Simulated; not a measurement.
# Geometry relaxation of HfN

System: HfN (8 atoms in the cell).
Method: DFT PBEsol, scalar-relativistic, plane waves, PAW, no spin polarisation.

The structure derives from a Materials Project entry. It belongs to a series of runs on one base structure; here: 0 of 4 Hf sites taken by Si, cell and atoms relaxed.

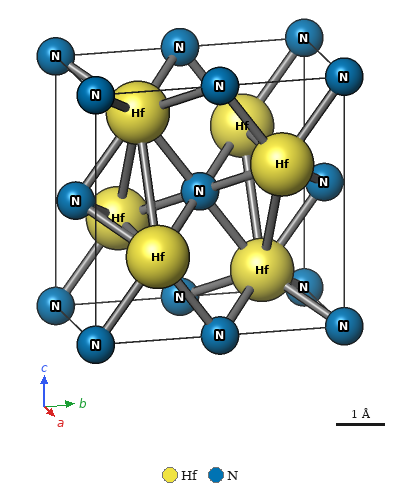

**Figure 1.** The input geometry (ball-and-stick view of the cell of the calculation, seen slightly off an axis). An atom can appear more than once, as a periodic image.

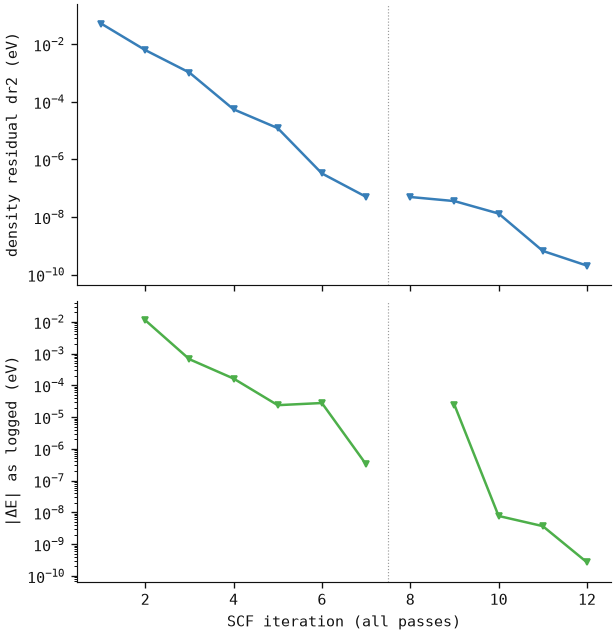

**Figure 2.** Convergence of the self-consistent field: density residual dr2 and size of the energy change against the SCF iteration. The dotted lines part the SCF passes of the relaxation: geometry steps, rejected trials and re-solves on a re-selected basis. The passes take 7 and 5 iterations.

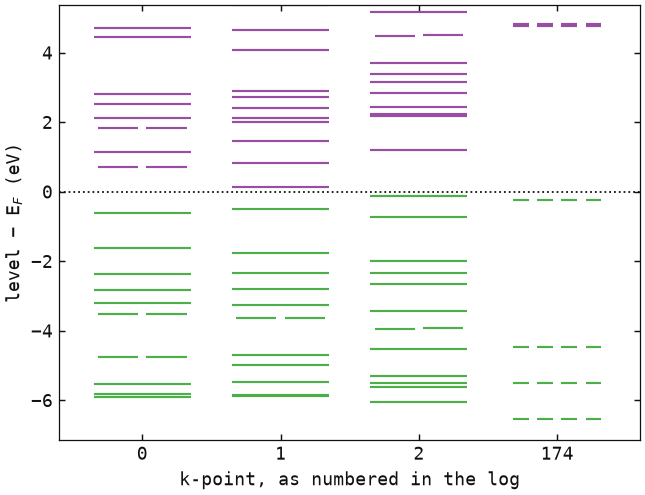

**Figure 3.** Kohn–Sham levels near the Fermi level (dotted) at the few k-points that the log prints; levels within 0.02 eV of each other stand side by side. The system is metallic on the full mesh.

The input that produced these results follows, with the program's output.

Input file:
```yaml
crystal:
  lattice:
    - [-3.1277072835, 0.0, 0.0]
    - [0.0, 0.0, -5.3909358951]
    - [0.0, -5.4173479263, 0.0]
  atoms:
    - { symbol: Hf, position: [0.0, 0.25, 0.3333333333] }
    - { symbol: Hf, position: [0.5, 0.25, 0.8333333333] }
    - { symbol: Hf, position: [0.5, 0.75, 0.1666666667] }
    - { symbol: Hf, position: [0.0, 0.75, 0.6666666667] }
    - { symbol: "N", position: [0.5, 0.0, 0.5] }
    - { symbol: "N", position: [0.0, 0.0, 1.0] }
    - { symbol: "N", position: [0.5, 0.5, 0.5] }
    - { symbol: "N", position: [0.0, 0.5, 1.0] }
basis:
  ecutwfc: 420
kpoints:
  mp_grid: { grid: [12, 8, 8] }
hamiltonian:
  xc: pbesol
scf:
  occupations: { method: gaussian, width: 0.1 }
output:
  forces: true
  stress: true
  eigenvalues: true
relax:
  adjacent_minimum: "off"
  f_tol: 0.015
  max_steps: 60
  cell: { stress_tol: 0.15 }
```

Launch command:
```bash
dft run input.yaml --threads 1 --pin off --max-ram 2560MiB --backend cpu --events-out ev --progress --plain --runs-dir out
```

Output:
```
Engine: dft, aarch64-unknown-linux-gnu
Pseudopotentials: kind: paw
Pseudopotential: Hf, paw, valence charge 26, recommended cutoff 420 eV (normal), Hf.paw
Pseudopotential: N, paw, valence charge 5, recommended cutoff 420 eV (normal), N.paw
Functional definition: PBEsol
  exchange = pbesol_x
  correlation = pbesol_c
Crystal: 8 atoms, lattice volume = 91.343 Å³
Basis set: ecut = 420 eV, 1775 PW (Γ), exchange–correlation on 48×80×80 points (8 copies of the dense FFT grid, shifted against one another)
Bands: 75, of which v1, the nominal top of the filled ones, is band 62 counted from 1 (61 counted from 0)
Symmetry: 16 space group operations
Space group: P63/mmc (ITA 194), of the structure as read, at distance tolerance 4.5e-5 Å
k-points: 175 of 768
Non-local potential: Hf, projectors of the file, l = 0: 3, l = 1: 2, l = 2: 2, l = 3: 3
Non-local potential: N, projectors of the file, l = 0: 2, l = 1: 2, l = 2: 1
PAW form: soft (Blöchl's): semilocal exchange-correlation on the pseudo side does not see the compensation charge
PAW frozen core: Hf, regenerated for the run's functional, and the local potential with it (the file was generated under x = pbe(κ = 0.804, μ = 0.2195149727645171), c = pbe(β = 0.06672455060314922))
PAW frozen core: N, regenerated for the run's functional, and the local potential with it (the file was generated under x = pbe(κ = 0.804, μ = 0.2195149727645171), c = pbe(β = 0.06672455060314922))
PAW one-centre angular grid: Hf, 590 points (default); XC on 64 Gauss nodes
PAW one-centre angular grid: N, 110 points (default); XC on 64 Gauss nodes
Initial density: superposition of atomic densities (neutral atoms: chi_scale 0, normalization atom), corrected by the library's trained network
Initial wavefunctions: pseudopotential atomic-orbital guess
Functional: x = pbesol(κ = 0.804, μ = 0.12345679012345678), c = pbesol(β = 0.046)
SCF iter   1: F=—  HF=-63920.819142 eV  |F-HF|=—  |Δ(HF+E_count)|=         —  Δρ=8.46e-3  dr2=5.25e-2  ethr=1.77e-3  ⟨swp⟩=4.7  Hψ=39192  notcnv=0  defer=150
preconditioner: auto → Kerker (q_TF=auto, 2.871 Å⁻¹)  [metal: Δε(μ)=0.018 eV  Ē_g=18.174 eV  σ=0.100 eV  W_gap=0.10  n_scr=38 (ndim 8)  ℏωp=41.8 eV  f_vac=0.000  D(μ)=1.19/eV (n_scr^D=4)]
SCF iter   2: F=—  HF=-63920.807936 eV  |F-HF|=—  |Δ(HF+E_count)|=   1.12e-2  Δρ=3.25e-3  dr2=6.28e-3  ethr=4.23e-5  ⟨swp⟩=2.0  Hψ=17705  notcnv=0  defer=328
SCF iter   3: F=—  HF=-63920.807273 eV  |F-HF|=—  |Δ(HF+E_count)|=   6.63e-4  Δρ=1.19e-3  dr2=1.04e-3  ethr=5.06e-6  ⟨swp⟩=2.0  Hψ=19874  notcnv=0  defer=328
SCF iter   4: F=—  HF=-63920.807110 eV  |F-HF|=—  |Δ(HF+E_count)|=   1.63e-4  Δρ=2.37e-4  dr2=5.49e-5  ethr=8.39e-7  ⟨swp⟩=2.0  Hψ=22755  notcnv=0  defer=328
SCF iter   5: F=—  HF=-63920.807134 eV  |F-HF|=—  |Δ(HF+E_count)|=   2.37e-5  Δρ=1.24e-4  dr2=1.22e-5  ethr=4.43e-8  ⟨swp⟩=2.1  Hψ=22969  notcnv=0  defer=328
SCF iter   6: F=—  HF=-63920.807106 eV  |F-HF|=—  |Δ(HF+E_count)|=   2.77e-5  Δρ=2.53e-5  dr2=3.26e-7  ethr=9.85e-9  ⟨swp⟩=2.3  Hψ=23194  notcnv=0  defer=328
SCF iter   7: F=-63920.807107 eV  HF=-63920.807107 eV  |F-HF|=7.61e-8  |Δ(HF+E_count)|=   3.26e-7  Δρ=7.45e-6  dr2=5.02e-8  ethr=8.06e-11  ⟨swp⟩=10.5  Hψ=64971  notcnv=0
SCF 1 converged in 7 iterations: F = -63920.807107 eV  dr2 = 5.02e-8
  greatest PAW one-centre occupation: 0.998 electrons in one spin orbital (limit 2), on the Hf atom at site 3 (counted from 0), in its partial waves of l = 3
relax step   1: F+E_penalty+E_count = -63920.80710655 eV  Δ(F+E_penalty+E_count) = +0.000e0 eV  max|allowed force component| = 4.296e-3 eV/Å  Δτ_max = 0.0000 Å  P = -0.027 GPa  Ω = 91.343 Å³  (7 SCF iters, dr2 threshold 1.00e-7 eV, accepted)
Initial density: handed on by an earlier stage of this run
Initial wavefunctions: pseudopotential atomic-orbital guess (no wavefunctions were taken with the density)
iter 1 solved again at ethr=2.20e-8 eV; its pass at ethr=3.10e-3 eV (dr2=2.72e-5 eV) is discarded
SCF iter   1: F=—  HF=-63920.807082 eV  |F-HF|=—  |Δ(HF+E_count)|=         —  Δρ=7.51e-6  dr2=4.95e-8  ethr=2.20e-8  ⟨swp⟩=4.0  Hψ=84461  notcnv=0
preconditioner: auto → Kerker (q_TF=auto, 2.871 Å⁻¹)  [metal: Δε(μ)=0.015 eV  Ē_g=18.175 eV  σ=0.100 eV  W_gap=0.09  n_scr=38 (ndim 8)  ℏωp=41.8 eV  f_vac=0.000  D(μ)=1.19/eV (n_scr^D=4)]
SCF iter   2: F=—  HF=-63920.807107 eV  |F-HF|=—  |Δ(HF+E_count)|=   2.42e-5  Δρ=6.18e-6  dr2=3.57e-8  ethr=3.99e-11  ⟨swp⟩=3.2  Hψ=27763  notcnv=0
SCF iter   3: F=—  HF=-63920.807107 eV  |F-HF|=—  |Δ(HF+E_count)|=   7.73e-9  Δρ=3.50e-6  dr2=1.32e-8  ethr=2.88e-11  ⟨swp⟩=2.3  Hψ=23773  notcnv=0
SCF iter   4: F=—  HF=-63920.807107 eV  |F-HF|=—  |Δ(HF+E_count)|=   3.70e-9  Δρ=9.72e-7  dr2=6.64e-10  ethr=1.00e-12  ⟨swp⟩=4.8  Hψ=67764  notcnv=0
SCF iter   5: F=-63920.807107 eV  HF=-63920.807107 eV  |F-HF|=1.46e-10  |Δ(HF+E_count)|=  2.69e-10  Δρ=4.45e-7  dr2=2.05e-10  ethr=1.00e-12  ⟨swp⟩=4.8  Hψ=49417  notcnv=0
SCF 2 converged in 5 iterations: F = -63920.807107 eV  dr2 = 2.05e-10
relax step   2: F+E_penalty+E_count = -63920.80710659 eV  Δ(F+E_penalty+E_count) = -3.372e-8 eV  max|allowed force component| = 4.297e-3 eV/Å  Δτ_max = 0.0000 Å  P = -0.027 GPa  Ω = 91.343 Å³  stress off target by 5.83e-2 GPa  SCF on the basis re-selected at this cell (its energy is not comparable with the rows above)  (5 SCF iters)
basis re-selected at this cell: Δ(F+E_penalty+E_count) = -3.372e-8 eV, ΔP = -0.000 GPa vs the last step (what re-selecting the basis moved, of the pressure what is left beyond the Pulay correction that the steps carried, after the strain that the cell walked since its last selection, with what the two solves' SCF thresholds leave and, on support functions, any second-order correction that the steps lacked; it is no measure of the basis error at this ecutwfc). This SCF's stress stands 5.83e-2 GPa from its target on what of the cell is left free (relax.cell.stress_tol is 1.50e-1 GPa) and its largest allowed force component is 4.30e-3 eV/Å (relax.f_tol is 1.50e-2 eV/Å): within both
SCF converged after 5 iterations
Free energy (F): -63920.807107 eV
Harris-Foulkes:  -63920.807107 eV  (|F-HF|=1.46e-10)
Internal energy: -63920.801142 eV  (E = F + TS)
E sigma→0 (E₀):  -63920.804124 eV
Entropy (-TS):   -0.005965 eV (-0.746 meV/atom)
Fermi energy:    23.472701 eV
--- Per-component energies (eV) ---
  E_band       = 738.714366
  E_kinetic    = 2228.848259
  E_local      = -18801.734607  (includes V_loc(G=0)·N_el)
  E_nonlocal   = -4770.208616
  E_hartree    = 8928.421137
  E_xc         = -1436.045803
  E_vxc        = -1378.022920  (∫ρ·V_xc dr)
  E_paw        = -27718.968748  (= ΣΔE_a)
  E_vpaw       = 5602.989032  (= ΣTr[D̂ρ^β])
  E_aug_tail   = 0.000374  (compensation charges beyond the density's cutoff)
  E_ewald      = -22356.229900
  E_core_change = 5.116762  (= ΣΔE_core)
  E_smearing   = -0.005965  (= −TS)
  E_closure    = -0.000000  (closes the sum)
  Σ components = -63920.807107   (vs F -63920.807107, Δ=0.00e0)
--- Forces (eV/Å), atoms counted from 1 ---
  atom   1  Hf     0.00000000     0.00429689     0.00000000
  atom   2  Hf     0.00000000     0.00429689     0.00000000
  atom   3  Hf    -0.00000000    -0.00429689    -0.00000000
  atom   4  Hf    -0.00000000    -0.00429689    -0.00000000
  atom   5  N     -0.00000000     0.00000000     0.00000000
  atom   6  N     -0.00000000     0.00000000    -0.00000000
  atom   7  N     -0.00000000     0.00000000    -0.00000000
  atom   8  N     -0.00000000    -0.00000000    -0.00000000
  max |Σ_I F_I| component: 3.47e-18 eV/Å
--- Stress (GPa, compression-positive) ---
       -0.058286      -0.000000       0.000000
       -0.000000      -0.002142       0.000000
        0.000000       0.000000      -0.019511
  P = ⅓ Tr σ = -0.0266 GPa (-0.266 kbar)
--- Band table (eV; the first three rows and the last of 175) ---
  k-point 0: bands = ["-38.7628", "-38.7115", "-38.6921", "-38.6754", "-8.1659", "-8.0858", "-7.8775", "-7.6634", "-7.4123", "-7.3993", "-7.2586", "-7.2272", "-7.1661", "-7.1658", "-7.1023", "-7.1021", "6.3216", "8.2845", "8.3592", "9.2788", "11.2928", "11.2961", "11.3065", "11.3065", "11.3392", "11.3447", "11.3469", "11.3551", "11.3567", "11.3570", "11.3643", "11.3699", "11.3700", "11.3711", "11.3712", "11.3715", "11.3768", "11.3848", "11.3916", "11.3917", "11.4009", "11.4012", "11.4194", "11.4358", "11.4430", "11.4451", "11.4749", "11.4849", "14.8199", "15.2494", "17.5594", "17.6581", "17.9432", "18.7019", "18.7020", "19.9421", "19.9422", "20.2560", "20.6360", "21.1127", "21.8357", "22.8547", "24.1792", "24.1793", "24.6219", "25.2954", "25.2955", "25.5783", "25.9814", "26.2765", "27.9275", "28.1845", "29.0613", "29.1807", "29.1807"]
  k-point 1: bands = ["-38.7603", "-38.7099", "-38.6954", "-38.6762", "-8.1512", "-8.0530", "-7.8505", "-7.6952", "-7.4039", "-7.3817", "-7.2599", "-7.2218", "-7.2012", "-7.1776", "-7.1366", "-7.1052", "6.3990", "8.2804", "8.3211", "9.2393", "11.2965", "11.2981", "11.3091", "11.3112", "11.3392", "11.3401", "11.3469", "11.3572", "11.3597", "11.3605", "11.3650", "11.3671", "11.3682", "11.3692", "11.3693", "11.3710", "11.3742", "11.3884", "11.3916", "11.3922", "11.3980", "11.3993", "11.4193", "11.4351", "11.4401", "11.4419", "11.4735", "11.4843", "14.9247", "15.3186", "17.5954", "17.6298", "17.9981", "18.4863", "18.7613", "19.8268", "19.8424", "20.1981", "20.6835", "21.1183", "21.7082", "22.9674", "23.6161", "24.3020", "24.9300", "25.4632", "25.5899", "25.8726", "26.1965", "26.3693", "27.5452", "28.1331", "28.8363", "29.0262", "29.1448"]
  k-point 2: bands = ["-38.7533", "-38.7054", "-38.7041", "-38.6791", "-8.1085", "-7.9585", "-7.7728", "-7.7704", "-7.3796", "-7.3466", "-7.3037", "-7.2644", "-7.2306", "-7.2081", "-7.2065", "-7.1155", "6.6190", "8.0569", "8.4260", "9.1278", "11.3037", "11.3069", "11.3165", "11.3242", "11.3329", "11.3429", "11.3443", "11.3571", "11.3588", "11.3634", "11.3636", "11.3646", "11.3667", "11.3675", "11.3687", "11.3740", "11.3753", "11.3890", "11.3890", "11.3915", "11.3926", "11.3953", "11.4191", "11.4313", "11.4316", "11.4339", "11.4714", "11.4823", "15.2164", "15.5169", "17.4107", "17.8383", "17.9740", "18.1606", "18.9305", "19.5294", "19.5418", "20.0323", "20.8133", "21.1360", "21.4802", "22.7277", "23.3350", "24.6655", "25.6510", "25.7055", "25.9077", "26.3080", "26.6386", "26.8436", "27.1716", "27.9582", "27.9702", "28.6422", "29.1287"]
  k-point 174: bands = ["-38.6838", "-38.6838", "-38.6838", "-38.6838", "-8.0691", "-8.0691", "-8.0691", "-8.0691", "-7.4374", "-7.4374", "-7.4374", "-7.4374", "-7.3206", "-7.3206", "-7.3206", "-7.3206", "8.2629", "8.2629", "8.2629", "8.2629", "11.3519", "11.3519", "11.3519", "11.3519", "11.3539", "11.3539", "11.3539", "11.3539", "11.3593", "11.3593", "11.3593", "11.3593", "11.3769", "11.3769", "11.3769", "11.3769", "11.3932", "11.3932", "11.3932", "11.3932", "11.3935", "11.3935", "11.3935", "11.3935", "11.4368", "11.4368", "11.4368", "11.4368", "16.9367", "16.9367", "16.9367", "16.9367", "17.9751", "17.9751", "17.9751", "17.9751", "18.9974", "18.9974", "18.9974", "18.9974", "23.2330", "23.2330", "23.2330", "23.2330", "28.2379", "28.2379", "28.2379", "28.2379", "28.3004", "28.3004", "28.3004", "28.3004", "29.5604", "29.5604", "29.5604"]
--- Relaxed structure (1 steps of the walk, 1 accepted, 1 SCFs on fresh bases) ---
  F+E_penalty+E_count = -63920.80710659 eV   max|allowed force component| = 4.297e-3 eV/Å   (the final SCF, on the basis selected at the relaxed cell)
  cell:  # Å, volume = 91.3434 Å³
    - [-3.1277072835, 0.0, 0.0]
    - [0.0, 0.0, -5.3909358951]
    - [0.0, -5.4173479263, 0.0]
  atoms:
    - { symbol: Hf, position: [0.0, 0.25, 0.33333333330000003] }
    - { symbol: Hf, position: [0.49999999999999994, 0.25, 0.8333333333] }
    - { symbol: Hf, position: [0.49999999999999994, 0.75, 0.1666666667] }
    - { symbol: Hf, position: [0.0, 0.75, 0.6666666667000001] }
    - { symbol: N, position: [0.49999999999999994, 0.0, 0.5] }
    - { symbol: N, position: [0.0, 0.0, 1.0] }
    - { symbol: N, position: [0.49999999999999994, 0.5, 0.5] }
    - { symbol: N, position: [0.0, 0.5, 1.0] }
```

Trajectory as extended XYZ (Å, eV, eV/Å), 2 frames, from step=1 to step=2:
```
8
Lattice="-3.1277 0.0000 0.0000 0.0000 0.0000 -5.3909 0.0000 -5.4173 0.0000" Properties=species:S:1:pos:R:3:forces:R:3 step=1 energy=-63920.80711 pressure_GPa=-0.03
Hf    0.0000   -1.8058   -1.3477    0.0000   0.0043   0.0000
Hf   -1.5639   -4.5145   -1.3477    0.0000   0.0043   0.0000
Hf   -1.5639   -0.9029   -4.0432    0.0000  -0.0043   0.0000
Hf    0.0000   -3.6116   -4.0432    0.0000  -0.0043   0.0000
N    -1.5639   -2.7087    0.0000    0.0000   0.0000   0.0000
N     0.0000   -5.4173    0.0000    0.0000   0.0000   0.0000
N    -1.5639   -2.7087   -2.6955    0.0000   0.0000   0.0000
N     0.0000   -5.4173   -2.6955    0.0000   0.0000   0.0000
8
Lattice="-3.1277 0.0000 0.0000 0.0000 0.0000 -5.3909 0.0000 -5.4173 0.0000" Properties=species:S:1:pos:R:3:forces:R:3 step=2 energy=-63920.80711 pressure_GPa=-0.03
Hf    0.0000   -1.8058   -1.3477    0.0000   0.0043   0.0000
Hf   -1.5639   -4.5145   -1.3477    0.0000   0.0043   0.0000
Hf   -1.5639   -0.9029   -4.0432    0.0000  -0.0043   0.0000
Hf    0.0000   -3.6116   -4.0432    0.0000  -0.0043   0.0000
N    -1.5639   -2.7087    0.0000    0.0000   0.0000   0.0000
N     0.0000   -5.4173    0.0000    0.0000   0.0000   0.0000
N    -1.5639   -2.7087   -2.6955    0.0000   0.0000   0.0000
N     0.0000   -5.4173   -2.6955    0.0000   0.0000   0.0000
```

Key numbers:

- outcome: converged
- space group (tolerance 0.01 Å): P6₃/mmc (194)
- electrons treated: 124
- free energy: −63920.8071 eV
- Fermi energy: 23.473 eV
- gap on the k-point mesh: none (metallic)
- pressure: −0.03 GPa
- final volume: 91.34 Å³
- largest force (length of the vector) at the end: 0.004 eV/Å
- final cell: a = 3.128 Å, b = 5.391 Å, c = 5.417 Å, α = 90.00°, β = 90.00°, γ = 90.00°
- hardware: 1 thread of Arm Neoverse V2, 24 GiB of memory available, shared host
- wall time: 2.3 min
- peak memory: 1 GiB

Remarks:

Spin–orbit coupling is left out, which matters for Hf.
